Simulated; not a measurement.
# Charge states of Tl_Ca in CaF₂

Tl on a Ca site (Tl_Ca) in CaF₂ (Fm3̄m), in a supercell of 81 atoms. The energies are PBEsol results of an electronic-structure code. Formation energies are given with chemical potentials of the pure elements. For Ca that is the Ca-rich limit. Other conditions shift all charge states alike, by an amount that depends on the compounds of Tl too. Each straight piece belongs to one charge state, whose charge is the slope; dots mark the transition levels.

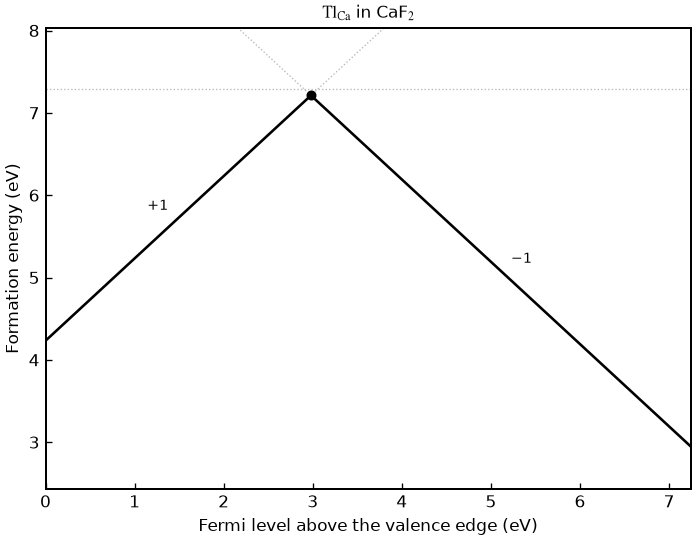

As the Fermi level rises through the gap, the lowest state goes +1 → −1. The transition level is ε(+1/−1) = 2.98 eV above the valence edge. 0 is never the lowest state: the defect goes from +1 straight to −1, which is called negative-U behaviour.

Charge states from +1 to −1 were run. The corrections for finite cell size reach 0.29 eV. The gap of 7.25 eV is that of PBEsol, which is as a rule too small; with a hybrid functional levels can move by an eV or more too. Tl is taken from the pure element. If one of its compounds is more stable under these conditions, the defect costs more, by the same amount in every charge state.

Unless a measurement is named, the values are calculated.

Wall times in the study that this comes from, which may hold more runs than are used here, all on 4 threads of Arm Neoverse V1, shared host:

| run | level | formula | atoms | charge | k-mesh | cutoff | runs | wall time |
| --- | --- | --- | --- | --- | --- | --- | --- | --- |
| relaxation of atoms | PBEsol | Ca26TlF54 | 81 | -1 | 1×1×1 | 420 eV | 1 | 2 min |
| relaxation of atoms | PBEsol, spin-polarised | Ca26TlF54 | 81 | 0 | 1×1×1 | 420 eV | 1 | 3.5 min |
| relaxation of atoms | PBEsol | Ca26TlF54 | 81 | +1 | 1×1×1 | 420 eV | 1 | 1.7 min |
| relaxation of atoms | PBEsol, spin-polarised | Ca26TlF54 | 81 | +1 | 1×1×1 | 420 eV | 1 | 5.7 min |
| relaxation of atoms | PBEsol | CaF2 | 81 | 0 | 1×1×1 | 420 eV | 1 | 29 s |
| SCF and bands | PBEsol | CaF2 | 3 | 0 | 9×9×9 | 420 eV | 2 | 1 to 1.1 s each |
| SCF, from a saved state | PBEsol | Ca26TlF54 | 81 | -1 | 2×2×2 | 420 eV | 1 | 2.8 min |
| SCF, from a saved state | PBEsol, spin-polarised | Ca26TlF54 | 81 | 0 | 2×2×2 | 420 eV | 3 | 7.1 to 7.2 min each |
| SCF and fields at the nuclei, from a saved state | PBEsol, spin-polarised | Ca26TlF54 | 81 | 0 | 2×2×2 | 420 eV | 1 | 5.7 min |
| SCF, from a saved state | PBEsol | Ca26TlF54 | 81 | +1 | 2×2×2 | 420 eV | 1 | 2.7 min |
| SCF and fields at the nuclei, from a saved state | PBEsol, spin-polarised | Ca26TlF54 | 81 | +1 | 2×2×2 | 420 eV | 1 | 6.4 min |
| SCF | PBEsol | CaF2 | 81 | 0 | 2×2×2 | 420 eV | 1 | 45 s |
| place-levels (post-processing) | PBEsol | Ca26TlF54 | 81 | 0 | – | – | 1 | 0.69 s |

Each time is that of one step. Some steps read the files of earlier runs, which need not all be listed here.
